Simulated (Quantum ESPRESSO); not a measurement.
The O K edge of atom 5 in Ca3SnO (Pm-3m), with 6 Ca at 2.42 Å (octahedral, site symmetry m-3m), was computed in 2 ways: excited-electron core hole (neutral cell) and no core hole. Program and functional: Quantum ESPRESSO XSpectra, LDA, Lorentzian half width 0.3 eV up to 4 eV, rising linearly to 2.5 eV at 25 eV; cells of 5 and 10 atoms (the run without a hole in the smaller).

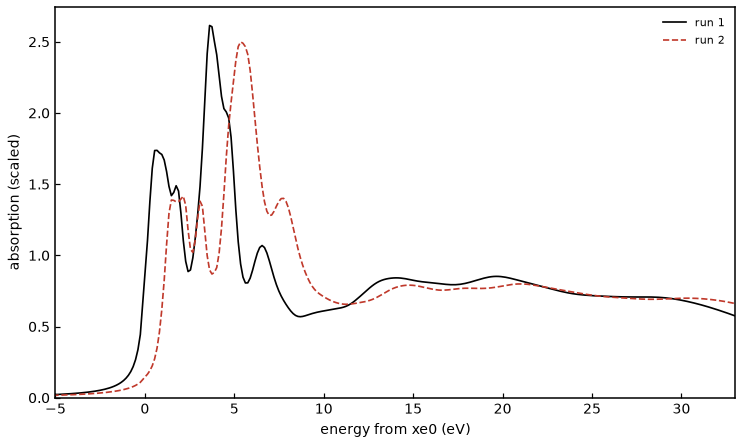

Each run is counted from its own lowest empty level or Fermi level and scaled to a mean of 1 over its first 20 eV.

Q: Which run is which?

Run 1: excited-electron core hole (neutral cell) (area from −2 to 6 eV 9.7, main maxima 0.7 eV (1.74), 1.7 eV (1.49), 3.6 eV (2.61) and 6.6 eV (1.07)). Run 2: no core hole (area from −2 to 6 eV 8.0, main maxima 2.1 eV (1.42), 3.1 eV (1.38), 5.4 eV (2.50) and 7.8 eV (1.40)). With each curve scaled to its own mean, the area from −2 to 6 eV with the hole is 9.7 against 8.0, and the centre of weight from −1 to 20 eV moves by -0.5 eV: the hole pulls the absorber's empty states down.

Measured cost of this study's runs, whether or not they are used above (LDA, Ca3SnO, cutoff 50 Ry), on shared hosts:

| program | run | atoms | k-mesh | core hole | hardware | wall time |
| --- | --- | --- | --- | --- | --- | --- |
| Quantum ESPRESSO's pw.x | SCF | 5 | 6×6×6 | – | 4 MPI ranks of Arm Neoverse V2 | 25 s |
| Quantum ESPRESSO's xspectra.x | a stored spectrum broadened anew | 5 | 6×6×6 | – | 1 thread of Arm Neoverse V2 | 2.4 s |
| Quantum ESPRESSO's pw.x | SCF | 10 | 5×5×5 | XCH | 4 MPI ranks of Arm Neoverse V2 | 70 s |
| Quantum ESPRESSO's xspectra.x | a stored spectrum broadened anew | 10 | 6×6×6 | XCH | 1 thread of Arm Neoverse V2 | 2.7 s |

Each time is that of one step. Some steps read the files of earlier runs, which need not all be listed here.

[Hosts, paths, dates, database ids (printed as entryN), source tags and the programs' standing remarks are cut or masked in the printed files.]

[Lists of maxima count a maximum above −3 eV only where it reaches 4 % of the highest in the window and stands out from its surroundings by 2 % of it (1.5 % where it reaches 55 %); shoulders and weaker maxima are passed over, and of the rest the first, up to two pre-edge ones and the few strongest are named.]

[This study's Quantum ESPRESSO runs used version 7.5.]
